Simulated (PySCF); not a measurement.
# F2 (fluorine) at M06-2X/cc-pVTZ

Aim: the vertical ionisation energy of F2 (fluorine) at M06-2X/cc-pVTZ, from 2 runs. Input form: a Python script.

The calculation is run with PySCF 2.14.0.

1 further run of the same task is left out (set aside as unsound or not needed). Runs told in other sessions of the task aren't counted.

**What was measured.**

NIST CCCBDB; in doubt, as an older value, an estimate or one at odds with other calculations quotes, for the gas: vertical ionisation energy 15.7 eV.

How close the calculation comes is told below.

**1. Starting point**

F2 has 2 atoms, charge 0, and is taken as a singlet. As SMILES, `FF`. Geometry: relaxed at PBE0-D4/def2-TZVP.

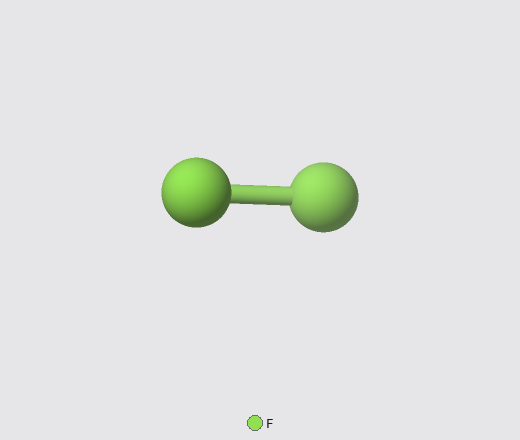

The structure, seen from a chosen angle (fluorine green).

**2. A single-point energy at M06-2X/cc-pVTZ**

Contents of job.py:

```python
from pyscf import gto, dft

system = gto.M(
    atom='''
F   -0.583900   0.212400  -0.295000
F    0.583900  -0.212400   0.295000
''',
    basis='cc-pvtz',
    max_memory=1860,
    verbose=3,
    spin=0,
)

calc0 = dft.RKS(system)
calc0.xc = 'm06-2x'
calc0.conv_tol = 1e-10
calc0.grids.level = 5
calc0.kernel()
if not calc0.converged:
    calc0 = calc0.newton().run(calc0.mo_coeff, calc0.mo_occ)

etot = calc0.e_tot
print('E = %.10f Eh' % etot)
```

Run with:

```
$ OMP_NUM_THREADS=1 python job.py
```

Log:

```text
<dir> SyntaxWarning: invalid escape sequence '\W'
  S = {(paw_set(r)[0], bool(re.search(r"spin_orbit\W+true|paw_fr", str((r.get("files") or {}).get("input") or "")) or re.search("(?i)spin.orbit\W+(value\W+)?(true|yes)|value\W+spin-orbit", json.dumps(r.get("inputs"), default=str)))) for r in records}
converged SCF energy = -199.514730838255
E = -199.5147308383 Eh
```

Run time: 5.7 s. Hardware: 1 thread of Arm Neoverse V1, shared host; peak memory 0.31 GiB.

**3. The doublet cation, same level**

Contents of input.py:

```python
from pyscf import gto, dft

mol = gto.M(
    atom='''
F   -0.583900   0.212400  -0.295000
F    0.583900  -0.212400   0.295000
''',
    charge=1,
    verbose=4,
    basis='cc-pvtz',
    max_memory=1860,
    spin=1,
)

ks = dft.UKS(mol)
ks.xc = 'm06-2x'
ks.grids.level = 5
ks.conv_tol = 1e-10
ks.kernel()
if not ks.converged:
    ks = ks.newton().run(ks.mo_coeff, ks.mo_occ)

etot = ks.e_tot
print(f'total energy: {etot:.8f} hartree')
```

Run with:

```
$ OMP_NUM_THREADS=1 python input.py
```

Log:

```text
<dir> SyntaxWarning: invalid escape sequence '\W'
  S = {(paw_set(r)[0], bool(re.search(r"spin_orbit\W+true|paw_fr", str((r.get("files") or {}).get("input") or "")) or re.search("(?i)spin.orbit\W+(value\W+)?(true|yes)|value\W+spin-orbit", json.dumps(r.get("inputs"), default=str)))) for r in records}

PySCF version 2.14.0

[INPUT] num. atoms = 2
[INPUT] num. electrons = 17
[INPUT] charge = 1
[INPUT] spin (= nelec alpha-beta = 2S) = 1
[INPUT] symmetry False subgroup None
[INPUT] Mole.unit = angstrom
[INPUT] Symbol           X                Y                Z      unit          X                Y                Z       unit  Magmom
[INPUT]  1 F     -0.583900000000   0.212400000000  -0.295000000000 AA   -1.103411084134   0.401377828858  -0.557469206747 Bohr   0.0
[INPUT]  2 F      0.583900000000  -0.212400000000   0.295000000000 AA    1.103411084134  -0.401377828858   0.557469206747 Bohr   0.0

nuclear repulsion = 31.1594507629376
number of shells = 18
number of NR pGTOs = 84
number of NR cGTOs = 60
basis = cc-pvtz
ecp = {}

******** <class 'pyscf.dft.uks.UKS'> ********
method = UKS
initial guess = minao
damping factor = 0
level_shift factor = 0
DIIS = <class 'pyscf.scf.diis.CDIIS'>
diis_start_cycle = 1
diis_space = 8
diis_damp = 0
SCF conv_tol = 1e-10
SCF conv_tol_grad = None
SCF max_cycles = 50
direct_scf = True
direct_scf_tol = 1e-13
number electrons alpha = 9  beta = 8
XC library pyscf.dft.libxc version 7.0.0
    S. Lehtola, C. Steigemann, M. J.T. Oliveira, and M. A.L. Marques.,  SoftwareX 7, 1–5 (2018)
XC functionals = m06-2x
    Y. Zhao and D. G. Truhlar.,  Theor. Chem. Acc. 120, 215 (2008)
    Y. Zhao and D. G. Truhlar.,  Theor. Chem. Acc. 120, 215 (2008)
radial grids:
    Treutler-Ahlrichs [JCP 102, 346 (1995); DOI:10.1063/1.469408] (M4) radial grids

becke partition: Becke, JCP 88, 2547 (1988); DOI:10.1063/1.454033
pruning grids: <function nwchem_prune>
grids dens level: 5
symmetrized grids: False
atomic radii adjust function: <function treutler_atomic_radii_adjust>
small_rho_cutoff = 0
Set gradient conv threshold to 1e-05
tot grids = 87760
init E= -199.521460228588
[... the frontier-level lines of each cycle are left out ...]



cycle= 1 E= -198.810000143192  delta_E= 0.711  |g|= 0.585  |ddm|= 0.873
cycle= 2 E= -198.889717725438  delta_E= -0.0797  |g|= 0.367  |ddm|= 0.397
cycle= 3 E= -198.919419547118  delta_E= -0.0297  |g|= 0.0196  |ddm|= 0.117
cycle= 4 E= -198.919569792326  delta_E= -0.00015  |g|= 0.00425  |ddm|= 0.0106
cycle= 5 E= -198.919577559763  delta_E= -7.77e-06  |g|= 0.00132  |ddm|= 0.00262
cycle= 6 E= -198.919578122821  delta_E= -5.63e-07  |g|= 0.000129  |ddm|= 0.000686
cycle= 7 E= -198.919578131829  delta_E= -9.01e-09  |g|= 1.99e-05  |ddm|= 9.21e-05
cycle= 8 E= -198.919578132134  delta_E= -3.05e-10  |g|= 3.33e-06  |ddm|= 1.72e-05
cycle= 9 E= -198.919578132164  delta_E= -3.01e-11  |g|= 2.06e-06  |ddm|= 6.25e-06
Extra cycle  E= -198.919578132184  delta_E= -1.98e-11  |g|= 2.04e-06  |ddm|= 4.54e-06
converged SCF energy = -198.919578132184  <S^2> = 0.75476845  2S+1 = 2.0047628
total energy: -198.91957813 hartree
```

It took 11 s on 1 thread of Arm Neoverse V1, shared host; peak memory 0.33 GiB.

**4. Outcome**

Level: M06-2X/cc-pVTZ.

| quantity | value |
| --- | --- |
| singlet F2: total energy | -199.51473 Eh |
| singlet F2: dipole moment | 0.00 D |
| singlet F2: HOMO energy | -13.94 eV |
| singlet F2: LUMO energy | -1.26 eV |
| singlet F2: HOMO–LUMO gap | 12.69 eV |
| doublet cation: total energy | -198.91958 Eh |
| doublet cation: HOMO energy (highest over α and β) | -26.82 eV |
| doublet cation: LUMO energy (lowest over α and β) | -18.67 eV |
| doublet cation: ⟨S²⟩ | 0.755 |
| vertical ionisation energy (to the doublet cation) | 16.195 eV |

**Reading.** The vertical ionisation energy comes to 16.19 eV (373 kcal/mol). −ε(HOMO) before ionisation, 13.94 eV, is 2.25 eV below this ionisation energy. The measured vertical value is 15.70 eV (NIST CCCBDB; in doubt, as an older value, an estimate or one at odds with other calculations): this level is 0.49 eV (3 %) too high.
